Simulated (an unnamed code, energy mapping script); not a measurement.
# Spin model of CuSiO3 from collinear orders, part 2 of 3

How strongly do the moments of CuSiO3 couple under r²SCAN+U (3 eV)? The plan is to run several orders and fit a Heisenberg model.

r²SCAN with U = 3 eV on Cu d, ortho-atomic projectors; plane waves, U on orthogonalised atomic orbitals unless named otherwise, collinear spin, no spin–orbit coupling.

So far. Step 3 (Run 1 (parallel; cell A, 20 atoms)): The run ends ferromagnetic.

### 4. Compensated +−−+ start in cell A (20 atoms)

This order reverses 2 of the 2 neighbours at 2.86 Å, 2 of the 2 neighbours at 4.48 Å and 0 of the 2 neighbours at 4.92 Å, counted for an average magnetic atom.

input.yaml reads:

```yaml
crystal:
  lattice:
    - [0.0, 0.0, -4.918236]
    - [0.0, -5.720506, 0.0]
    - [-8.958139, 0.0, 0.0]
  atoms:
    - { symbol: Si, position: [0.122141, 0.25, 0.25] }
    - { symbol: Si, position: [0.122141, 0.75, 0.25] }
    - { symbol: Si, position: [0.877859, 0.25, 0.75] }
    - { symbol: Si, position: [0.877859, 0.75, 0.75] }
    - { symbol: Cu, position: [0.5, 0.5, 0.5], spin: 1.0 }
    - { symbol: Cu, position: [0.5, 0.0, 0.5], spin: -1.0 }
    - { symbol: Cu, position: [0.5, 0.5, 0.0], spin: -1.0 }
    - { symbol: Cu, position: [0.5, 0.0, 0.0], spin: 1.0 }
    - { symbol: O, position: [0.304343, 0.25, 0.402746] }
    - { symbol: O, position: [0.304343, 0.75, 0.402746] }
    - { symbol: O, position: [0.695657, 0.25, 0.597254] }
    - { symbol: O, position: [0.695657, 0.75, 0.597254] }
    - { symbol: O, position: [0.304343, 0.25, 0.097254] }
    - { symbol: O, position: [0.304343, 0.75, 0.097254] }
    - { symbol: O, position: [0.695657, 0.25, 0.902746] }
    - { symbol: O, position: [0.695657, 0.75, 0.902746] }
    - { symbol: O, position: [0.054768, 0.5, 0.75] }
    - { symbol: O, position: [0.054768, 0.0, 0.75] }
    - { symbol: O, position: [0.945232, 0.5, 0.25] }
    - { symbol: O, position: [0.945232, 0.0, 0.25] }
magnetization:
  spin_polarized: true
kpoints:
  mp_grid: { grid: [5, 5, 3] }
hamiltonian:
  xc: r2scan
  hubbard:
    sites:
      - { species: Cu, l: d, u_eff: 3.0 }
      - { site: 4, l: d, u_eff: 3.0, starting_ns: [{ spin: up, occupation_matrix: cu3_major }, { spin: down, occupation_matrix: cu3_minor }] }
      - { site: 5, l: d, u_eff: 3.0, starting_ns: [{ spin: up, occupation_matrix: cu3_minor }, { spin: down, occupation_matrix: cu3_major }] }
      - { site: 6, l: d, u_eff: 3.0, starting_ns: [{ spin: up, occupation_matrix: cu4_minor }, { spin: down, occupation_matrix: cu4_major }] }
      - { site: 7, l: d, u_eff: 3.0, starting_ns: [{ spin: up, occupation_matrix: cu4_major }, { spin: down, occupation_matrix: cu4_minor }] }
    projectors: ortho-atomic
    occupation_matrices:
      cu3_major:
        matrix:
          - [0.996, -0.002, 0.0, -0.002, 0.0]
          - [-0.002, 0.989, 0.0, -0.006, 0.0]
          - [0.0, 0.0, 0.993, 0.0, 0.002]
          - [-0.002, -0.006, 0.0, 0.993, 0.0]
          - [0.0, 0.0, 0.002, 0.0, 0.994]
      cu3_minor:
        matrix:
          - [0.996, -0.002, 0.0, -0.002, 0.0]
          - [-0.002, 0.987, 0.0, -0.007, 0.0]
          - [0.0, 0.0, 0.632, 0.0, 0.343]
          - [-0.002, -0.007, 0.0, 0.992, 0.0]
          - [0.0, 0.0, 0.343, 0.0, 0.674]
      cu4_major:
        matrix:
          - [0.996, 0.002, 0.0, -0.002, 0.0]
          - [0.002, 0.989, 0.0, 0.006, 0.0]
          - [0.0, 0.0, 0.993, 0.0, -0.002]
          - [-0.002, 0.006, 0.0, 0.993, 0.0]
          - [0.0, 0.0, -0.002, 0.0, 0.994]
      cu4_minor:
        matrix:
          - [0.996, 0.002, 0.0, -0.002, 0.0]
          - [0.002, 0.987, 0.0, 0.007, 0.0]
          - [0.0, 0.0, 0.632, 0.0, -0.343]
          - [-0.002, 0.007, 0.0, 0.992, 0.0]
          - [0.0, 0.0, -0.343, 0.0, 0.674]
scf:
  occupations: { method: fermi_dirac, width: 0.05 }
output:
  eigenvalues: true
```

The run is started by

```sh
dft run input.yaml --threads 4 --pin off --max-ram 14336MiB --backend cpu --events-out ev --progress --plain --runs-dir out
```

Numbers of over 12 decimals in the logs are rounded to 6 here.

What it wrote:

```text
[...]
Crystal: 20 atoms, lattice volume = 252.035 Å³
Basis set: ecut = 500 eV, 6413 PW (Γ), exchange–correlation on 144×180×288 points (64 copies of the dense FFT grid, shifted against one another)
Bands: 104, of which v1, the nominal top of the filled ones, is band 82 counted from 1 (81 counted from 0)
Symmetry: 8 space group operations
[...]
k-points: 18 of 75
[...]
Starting moments: Σ|m| = 4 μB on 4 of 20 sites
Starting magnetic order: antiferromagnet; a translation exchanges its spin sublattices: spin-degenerate at every k-point
[...]
the translation (0, 0.5, 0) carries every atom to within crystal.symmetry.tolerance of an atom of its element with the starting moment reversed, but both spin channels are solved: the dense FFT box has an odd point count along it
SCF iter   1: F=—  HF=-35914.305250 eV  |F-HF|=—  |Δ(HF+E_count)|=         —  Δρ=6.32e-2 (↑6.32e-2 ↓6.32e-2)  dr2=2.75e1  dr2_τ=5.11e-1  dr2_m=2.34e0  M=-0.000 μB ∫|m|=2.790 μB  β_m=0.30  ethr=3.10e-3  ⟨swp⟩=6.0  Hψ=14972  notcnv=0  defer=253
[...]
SCF iter  16: F=-35912.382794 eV  HF=-35912.382794 eV  |F-HF|=3.44e-8  |Δ(HF+E_count)|=   1.96e-7  Δρ=2.60e-6 (↑2.60e-6 ↓2.60e-6)  dr2=2.46e-8  dr2_τ=2.96e-10  dr2_m=5.03e-9  M=0.000 μB ∫|m|=3.916 μB  ethr=6.10e-11  ⟨swp⟩=10.3  Hψ=16732  notcnv=0
SCF 1 converged in 16 iterations: F = -35912.382794 eV  dr2 = 2.46e-8
[...]
SCF converged after 16 iterations
Magnetization: 0.0000 μB (82.0000 up, 82.0000 down)
Absolute magnetization: 3.8822 μB (∫|ρ↑−ρ↓|, with the PAW one-centre terms)
[...]
Per-site moments (μB) at R_I (Å): [(3.671359534327073e-9, 0.674701), (3.6713594593569214e-9, 0.674701), (3.6713595154367096e-9, 0.674701), (3.671359477734532e-9, 0.674701), (0.736081, 0.796699), (-0.736081, 0.796699), (-0.736081, 0.796699), (0.736081, 0.796699), (-8.121184890969959e-10, 0.674701), (-8.12118582609281e-10, 0.674701), (-8.121186693793229e-10, 0.674701), (-8.121186538048288e-10, 0.674701), (-8.121187187673921e-10, 0.674701), (-8.121187963560071e-10, 0.674701), (-8.121187997875857e-10, 0.674701), (-8.121188042351704e-10, 0.674701), (-5.711219494844431e-9, 0.690528), (-5.711219579954043e-9, 0.690528), (-5.711219514797973e-9, 0.690528), (-5.711219614557057e-9, 0.690528)]
Free energy (F): -35912.382794 eV
[...]
Internal energy: -35912.382794 eV  (E = F + TS)
E sigma→0 (E₀):  -35912.382794 eV
Fermi energy:    6.030165 eV
[...]
--- Specified on-site occupations, and those of the state reported ---
  electrons in the specified blocks: 36.9840 specified, 36.9920 found
[...]
--- Band table (eV; the first three rows and the last of 36) ---
  k-point 0 ↑: bands = [... 78 lower, 4.4261, 4.5255, 4.5644, 4.6470, 7.6575, 7.7424, 9.0533, 10.7964, ... 18 higher]
  k-point 1 ↑: bands = [... 78 lower, 4.2340, 4.4316, 4.5604, 4.6204, 7.6789, 7.7213, 9.4475, 10.3171, ... 18 higher]
  k-point 2 ↑: bands = [... 78 lower, 4.3867, 4.4478, 4.4755, 4.5819, 7.5593, 7.6531, 9.4905, 11.1350, ... 18 higher]
  k-point 17 ↓: bands = [... 78 lower, 4.1835, 4.3162, 4.4346, 4.4559, 7.4562, 7.4808, 11.8417, 12.2740, ... 18 higher]
Occupation matrices written to <dir>
```

The job ended after 50 s (4 threads of Arm Neoverse V1, shared host; peak memory 2.2 GiB; 3.3 min of CPU time).

Spin moment in the sphere by atom:

| atom | spin moment in the sphere (μB) |
| --- | --- |
| Si1 | 0.000 |
| Si2 | 0.000 |
| Si3 | 0.000 |
| Si4 | 0.000 |
| Cu5 | 0.736 |
| Cu6 | -0.736 |
| Cu7 | -0.736 |
| Cu8 | 0.736 |
| O9 | 0.000 |
| O10 | 0.000 |
| O11 | 0.000 |
| O12 | 0.000 |
| O13 | 0.000 |
| O14 | 0.000 |
| O15 | 0.000 |
| O16 | 0.000 |
| O17 | 0.000 |
| O18 | 0.000 |
| O19 | 0.000 |
| O20 | 0.000 |

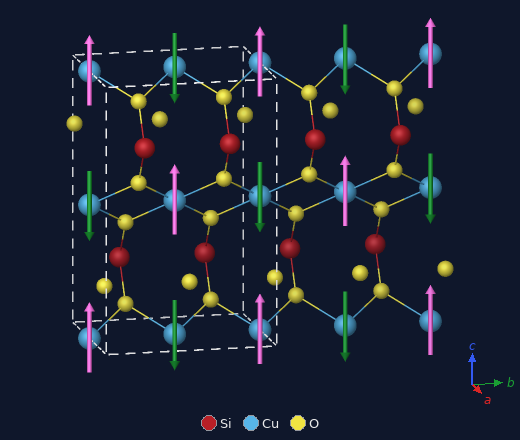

Spin moment in the sphere as arrows, the longest 0.736 μB. Up and down stand for the sign. Arrows give size and sign along the axis of quantisation, drawn up and down the page. The two directions have two colours. Bonds to atoms that aren't drawn are left out. 1×2×1 cells are drawn. Some periodic images of atoms are drawn too.

The run ends antiferromagnetic, 0.71 meV a magnetic atom below the parallel order of its cell.

### 5. Compensated +−+− start in cell A (20 atoms)

This order reverses 2 of the 2 neighbours at 2.86 Å, 0 of the 2 neighbours at 4.48 Å and 0 of the 2 neighbours at 4.92 Å, counted for an average magnetic atom.

input.yaml: that of step 4 with these lines changed.

```diff
@@ -12,4 +12,4 @@
     - { symbol: Cu, position: [0.5, 0.0, 0.5], spin: -1.0 }
-    - { symbol: Cu, position: [0.5, 0.5, 0.0], spin: -1.0 }
-    - { symbol: Cu, position: [0.5, 0.0, 0.0], spin: 1.0 }
+    - { symbol: Cu, position: [0.5, 0.5, 0.0], spin: 1.0 }
+    - { symbol: Cu, position: [0.5, 0.0, 0.0], spin: -1.0 }
     - { symbol: O, position: [0.304343, 0.25, 0.402746] }
@@ -37,4 +37,4 @@
       - { site: 5, l: d, u_eff: 3.0, starting_ns: [{ spin: up, occupation_matrix: cu3_minor }, { spin: down, occupation_matrix: cu3_major }] }
-      - { site: 6, l: d, u_eff: 3.0, starting_ns: [{ spin: up, occupation_matrix: cu4_minor }, { spin: down, occupation_matrix: cu4_major }] }
-      - { site: 7, l: d, u_eff: 3.0, starting_ns: [{ spin: up, occupation_matrix: cu4_major }, { spin: down, occupation_matrix: cu4_minor }] }
+      - { site: 6, l: d, u_eff: 3.0, starting_ns: [{ spin: up, occupation_matrix: cu4_major }, { spin: down, occupation_matrix: cu4_minor }] }
+      - { site: 7, l: d, u_eff: 3.0, starting_ns: [{ spin: up, occupation_matrix: cu4_minor }, { spin: down, occupation_matrix: cu4_major }] }
     projectors: ortho-atomic
```

What it wrote:

```text
[...]
Crystal: 20 atoms, lattice volume = 252.035 Å³
Basis set: ecut = 500 eV, 6413 PW (Γ), exchange–correlation on 144×180×288 points (64 copies of the dense FFT grid, shifted against one another)
Bands: 104, of which v1, the nominal top of the filled ones, is band 82 counted from 1 (81 counted from 0)
Symmetry: 8 space group operations
[...]
k-points: 18 of 75
[...]
k-point 0 ↑: bands = [... 78 lower, 4.4272, 4.5439, 4.5648, 4.6408, 7.6278, 7.7744, 9.0533, 10.7962, ... 18 higher]
  k-point 1 ↑: bands = [... 78 lower, 4.2349, 4.4348, 4.5678, 4.6142, 7.6655, 7.7388, 9.4476, 10.3173, ... 18 higher]
  k-point 2 ↑: bands = [... 78 lower, 4.3882, 4.4478, 4.4568, 4.6137, 7.5040, 7.7088, 9.4904, 11.1346, ... 18 higher]
  k-point 17 ↓: bands = [... 78 lower, 4.1677, 4.3040, 4.3486, 4.5453, 7.3972, 7.5423, 11.8411, 12.2777, ... 18 higher]
Occupation matrices written to <dir>
[key lines of the parts left out:]
SCF converged after 16 iterations
Magnetization: 0.0000 μB (82.0000 up, 82.0000 down)
Free energy (F): -35912.375593 eV
Fermi energy:    6.007712 eV
```

Wall time 49 s (4 threads); peak memory 2.2 GiB.

The run ends antiferromagnetic, 1.09 meV a magnetic atom above the parallel order of its cell.

### 6. Parallel start in cell B (10 atoms)

A new cell needs its own zero of energy.

input.yaml reads:

```yaml
crystal:
  lattice:
    - [0.0, 2.860253, 0.0]
    - [0.0, 0.0, 4.918236]
    - [8.958139, 0.0, 0.0]
  atoms:
    - { symbol: Si, position: [0.5, 0.877859, 0.75] }
    - { symbol: Si, position: [0.5, 0.122141, 0.25] }
    - { symbol: Cu, position: [0.0, 0.5, 0.5], spin: 1.0 }
    - { symbol: Cu, position: [0.0, 0.5, 0.0], spin: 1.0 }
    - { symbol: O, position: [0.5, 0.695657, 0.597254] }
    - { symbol: O, position: [0.5, 0.304343, 0.402746] }
    - { symbol: O, position: [0.5, 0.695657, 0.902746] }
    - { symbol: O, position: [0.5, 0.304343, 0.097254] }
    - { symbol: O, position: [0.0, 0.945232, 0.25] }
    - { symbol: O, position: [0.0, 0.054768, 0.75] }
magnetization:
  spin_polarized: true
kpoints:
  mp_grid: { grid: [9, 5, 3] }
hamiltonian:
  xc: r2scan
  hubbard:
    sites:
      - { species: Cu, l: d, u_eff: 3.0 }
      - { site: 2, l: d, u_eff: 3.0, starting_ns: [{ spin: up, occupation_matrix: cu3_major }, { spin: down, occupation_matrix: cu3_minor }] }
      - { site: 3, l: d, u_eff: 3.0, starting_ns: [{ spin: up, occupation_matrix: cu4_major }, { spin: down, occupation_matrix: cu4_minor }] }
    projectors: ortho-atomic
    occupation_matrices:
      cu3_major:
        matrix:
          - [0.996, -0.002, 0.0, -0.002, 0.0]
          - [-0.002, 0.989, 0.0, -0.006, 0.0]
          - [0.0, 0.0, 0.993, 0.0, 0.002]
          - [-0.002, -0.006, 0.0, 0.993, 0.0]
          - [0.0, 0.0, 0.002, 0.0, 0.994]
      cu3_minor:
        matrix:
          - [0.996, -0.002, 0.0, -0.002, 0.0]
          - [-0.002, 0.987, 0.0, -0.007, 0.0]
          - [0.0, 0.0, 0.632, 0.0, 0.343]
          - [-0.002, -0.007, 0.0, 0.992, 0.0]
          - [0.0, 0.0, 0.343, 0.0, 0.674]
      cu4_major:
        matrix:
          - [0.996, 0.002, 0.0, -0.002, 0.0]
          - [0.002, 0.989, 0.0, 0.006, 0.0]
          - [0.0, 0.0, 0.993, 0.0, -0.002]
          - [-0.002, 0.006, 0.0, 0.993, 0.0]
          - [0.0, 0.0, -0.002, 0.0, 0.994]
      cu4_minor:
        matrix:
          - [0.996, 0.002, 0.0, -0.002, 0.0]
          - [0.002, 0.987, 0.0, 0.007, 0.0]
          - [0.0, 0.0, 0.632, 0.0, -0.343]
          - [-0.002, 0.007, 0.0, 0.992, 0.0]
          - [0.0, 0.0, -0.343, 0.0, 0.674]
scf:
  occupations: { method: fermi_dirac, width: 0.05 }
output:
  eigenvalues: true
```

What it wrote:

```text
[...]
Crystal: 10 atoms, lattice volume = 126.018 Å³
Basis set: ecut = 500 eV, 3203 PW (Γ), exchange–correlation on 96×144×288 points (64 copies of the dense FFT grid, shifted against one another)
Bands: 52, of which v1, the nominal top of the filled ones, is band 41 counted from 1 (40 counted from 0)
Symmetry: 8 space group operations
[...]
k-points: 30 of 135
[...]
k-point 0 ↑: bands = [... 37 lower, 3.0662, 3.1364, 4.2843, 4.9763, 5.2077, 8.9974, 10.7898, 12.0880, ... 7 higher]
  k-point 1 ↑: bands = [... 37 lower, 2.9976, 3.6184, 4.0897, 5.0368, 5.1523, 9.3941, 10.2789, 11.9586, ... 7 higher]
  k-point 2 ↑: bands = [... 37 lower, 3.2039, 3.3111, 4.3438, 4.9708, 5.2008, 9.4597, 11.0124, 12.1608, ... 7 higher]
  k-point 29 ↓: bands = [... 37 lower, 3.5032, 4.1807, 4.3663, 7.4663, 7.5173, 12.7585, 13.1869, 13.5629, ... 7 higher]
Occupation matrices written to <dir>
[key lines of the parts left out:]
SCF converged after 17 iterations
Magnetization: 2.0000 μB (42.0000 up, 40.0000 down)
Free energy (F): -17956.189964 eV
Fermi energy:    6.236417 eV
```

The job ended after 24 s (4 threads; peak memory 1 GiB).

The run ends ferromagnetic. For each magnetic atom its energy differs from the parallel run of the first cell by 0.01 meV, an error that one common reference would have brought in.

### 7. Run 5 (compensated +−; cell B, 10 atoms)

This order reverses 0 of the 2 neighbours at 2.86 Å, 2 of the 2 neighbours at 4.48 Å and 0 of the 2 neighbours at 4.92 Å, counted for an average magnetic atom.

input.yaml: that of step 6 with these lines changed.

```diff
@@ -9,3 +9,3 @@
     - { symbol: Cu, position: [0.0, 0.5, 0.5], spin: 1.0 }
-    - { symbol: Cu, position: [0.0, 0.5, 0.0], spin: 1.0 }
+    - { symbol: Cu, position: [0.0, 0.5, 0.0], spin: -1.0 }
     - { symbol: O, position: [0.5, 0.695657, 0.597254] }
@@ -26,3 +26,3 @@
       - { site: 2, l: d, u_eff: 3.0, starting_ns: [{ spin: up, occupation_matrix: cu3_major }, { spin: down, occupation_matrix: cu3_minor }] }
-      - { site: 3, l: d, u_eff: 3.0, starting_ns: [{ spin: up, occupation_matrix: cu4_major }, { spin: down, occupation_matrix: cu4_minor }] }
+      - { site: 3, l: d, u_eff: 3.0, starting_ns: [{ spin: up, occupation_matrix: cu4_minor }, { spin: down, occupation_matrix: cu4_major }] }
     projectors: ortho-atomic
```

What it wrote:

```text
[...]
Crystal: 10 atoms, lattice volume = 126.018 Å³
Basis set: ecut = 500 eV, 3203 PW (Γ), exchange–correlation on 96×144×288 points (64 copies of the dense FFT grid, shifted against one another)
Bands: 52, of which v1, the nominal top of the filled ones, is band 41 counted from 1 (40 counted from 0)
Symmetry: 4 space group operations
[...]
k-points: 40 of 135
[...]
k-point 0 ↑: bands = [... 37 lower, 3.3461, 3.3474, 4.4392, 5.0912, 7.9109, 9.0521, 10.7961, 12.1679, ... 7 higher]
  k-point 1 ↑: bands = [... 37 lower, 3.3325, 3.7373, 4.2606, 5.0967, 7.9084, 9.4459, 10.3182, 11.9916, ... 7 higher]
  k-point 2 ↑: bands = [... 37 lower, 3.3683, 3.4273, 4.5005, 5.0850, 7.9071, 9.5118, 11.0243, 12.2428, ... 7 higher]
  k-point 39 ↓: bands = [... 37 lower, 3.4410, 3.9335, 4.0143, 4.2856, 7.4880, 12.7458, 13.1470, 13.5083, ... 7 higher]
Occupation matrices written to <dir>
[key lines of the parts left out:]
SCF converged after 16 iterations
Magnetization: 0.0000 μB (41.0000 up, 41.0000 down)
Free energy (F): -17956.192543 eV
Fermi energy:    6.236796 eV
```

The job ended after 31 s (4 threads; peak memory 1.1 GiB; 2 min of CPU time).

The run ends antiferromagnetic, 1.29 meV a magnetic atom below the parallel order of its cell.

### 8. Run 6 (parallel; cell C, 20 atoms)

A new cell needs its own zero of energy.

input.yaml reads:

```yaml
crystal:
  lattice:
    - [0.0, -2.860253, 0.0]
    - [-8.958139, 0.0, 0.0]
    - [0.0, 0.0, -9.836472]
  atoms:
    - { symbol: Si, position: [0.5, 0.25, 0.0610705] }
    - { symbol: Si, position: [0.5, 0.25, 0.5610705] }
    - { symbol: Si, position: [0.5, 0.75, 0.4389295] }
    - { symbol: Si, position: [0.5, 0.75, 0.9389295] }
    - { symbol: Cu, position: [0.0, 0.5, 0.25], spin: 1.0 }
    - { symbol: Cu, position: [0.0, 0.5, 0.75], spin: 1.0 }
    - { symbol: Cu, position: [0.0, 0.0, 0.25], spin: 1.0 }
    - { symbol: Cu, position: [0.0, 0.0, 0.75], spin: 1.0 }
    - { symbol: O, position: [0.5, 0.402746, 0.1521715] }
    - { symbol: O, position: [0.5, 0.402746, 0.6521715] }
    - { symbol: O, position: [0.5, 0.597254, 0.3478285] }
    - { symbol: O, position: [0.5, 0.597254, 0.8478285] }
    - { symbol: O, position: [0.5, 0.097254, 0.1521715] }
    - { symbol: O, position: [0.5, 0.097254, 0.6521715] }
    - { symbol: O, position: [0.5, 0.902746, 0.3478285] }
    - { symbol: O, position: [0.5, 0.902746, 0.8478285] }
    - { symbol: O, position: [0.0, 0.75, 0.027384] }
    - { symbol: O, position: [0.0, 0.75, 0.527384] }
    - { symbol: O, position: [0.0, 0.25, 0.472616] }
    - { symbol: O, position: [0.0, 0.25, 0.972616] }
magnetization:
  spin_polarized: true
kpoints:
  mp_grid: { grid: [9, 3, 3] }
hamiltonian:
  xc: r2scan
  hubbard:
    sites:
      - { species: Cu, l: d, u_eff: 3.0 }
      - { site: 4, l: d, u_eff: 3.0, starting_ns: [{ spin: up, occupation_matrix: cu3_major }, { spin: down, occupation_matrix: cu3_minor }] }
      - { site: 5, l: d, u_eff: 3.0, starting_ns: [{ spin: up, occupation_matrix: cu3_major }, { spin: down, occupation_matrix: cu3_minor }] }
      - { site: 6, l: d, u_eff: 3.0, starting_ns: [{ spin: up, occupation_matrix: cu4_major }, { spin: down, occupation_matrix: cu4_minor }] }
      - { site: 7, l: d, u_eff: 3.0, starting_ns: [{ spin: up, occupation_matrix: cu4_major }, { spin: down, occupation_matrix: cu4_minor }] }
    projectors: ortho-atomic
    occupation_matrices:
      cu3_major:
        matrix:
          - [0.996, -0.002, 0.0, -0.002, 0.0]
          - [-0.002, 0.989, 0.0, -0.006, 0.0]
          - [0.0, 0.0, 0.993, 0.0, 0.002]
          - [-0.002, -0.006, 0.0, 0.993, 0.0]
          - [0.0, 0.0, 0.002, 0.0, 0.994]
      cu3_minor:
        matrix:
          - [0.996, -0.002, 0.0, -0.002, 0.0]
          - [-0.002, 0.987, 0.0, -0.007, 0.0]
          - [0.0, 0.0, 0.632, 0.0, 0.343]
          - [-0.002, -0.007, 0.0, 0.992, 0.0]
          - [0.0, 0.0, 0.343, 0.0, 0.674]
      cu4_major:
        matrix:
          - [0.996, 0.002, 0.0, -0.002, 0.0]
          - [0.002, 0.989, 0.0, 0.006, 0.0]
          - [0.0, 0.0, 0.993, 0.0, -0.002]
          - [-0.002, 0.006, 0.0, 0.993, 0.0]
          - [0.0, 0.0, -0.002, 0.0, 0.994]
      cu4_minor:
        matrix:
          - [0.996, 0.002, 0.0, -0.002, 0.0]
          - [0.002, 0.987, 0.0, 0.007, 0.0]
          - [0.0, 0.0, 0.632, 0.0, -0.343]
          - [-0.002, 0.007, 0.0, 0.992, 0.0]
          - [0.0, 0.0, -0.343, 0.0, 0.674]
scf:
  occupations: { method: fermi_dirac, width: 0.05 }
output:
  eigenvalues: true
```

What it wrote:

```text
[...]
Crystal: 20 atoms, lattice volume = 252.035 Å³
Basis set: ecut = 500 eV, 6417 PW (Γ), exchange–correlation on 96×288×288 points (64 copies of the dense FFT grid, shifted against one another)
Bands: 104, of which v1, the nominal top of the filled ones, is band 82 counted from 1 (81 counted from 0)
Symmetry: 16 space group operations
[...]
k-points: 20 of 81
[...]
k-point 0 ↑: bands = [... 78 lower, 4.2843, 4.4757, 4.9605, 4.9763, 5.1876, 5.2077, 8.9974, 10.7898, ... 18 higher]
  k-point 1 ↑: bands = [... 78 lower, 4.3267, 4.4224, 4.9644, 4.9723, 5.1926, 5.2027, 9.3240, 10.1696, ... 18 higher]
  k-point 2 ↑: bands = [... 78 lower, 4.0897, 4.3236, 5.0211, 5.0368, 5.1342, 5.1523, 9.3941, 10.2789, ... 18 higher]
  k-point 19 ↓: bands = [... 78 lower, 4.4077, 4.5064, 7.4650, 7.4662, 7.5133, 7.5163, 12.5586, 12.6712, ... 18 higher]
Occupation matrices written to <dir>
[key lines of the parts left out:]
SCF converged after 17 iterations
Magnetization: 4.0000 μB (84.0000 up, 80.0000 down)
Free energy (F): -35912.379968 eV
Fermi energy:    6.236424 eV
```

Wall time 56 s (4 threads); peak memory 2.3 GiB.

The run ends ferromagnetic. For each magnetic atom its energy differs from the parallel run of the first cell by 0.00 meV, an error that one common reference would have brought in.

[end of part 2 of 3]

[Logs and program files are shortened in this print: banners, set-up blocks, solver, clock and traceback lines can be left out without a mark of their own.]

[Logs are printed without paths, hosts, clocks, repeated set-up lines and the standing remarks that a program may print on its own settings, such as how far it seeks lower states.]

[Hosts, paths, dates, database ids (printed as entryN), source tags and the programs' standing remarks are cut or masked in the printed files.]

[Where a cell is said to come from a database of computed structures, the database is the Materials Project.]
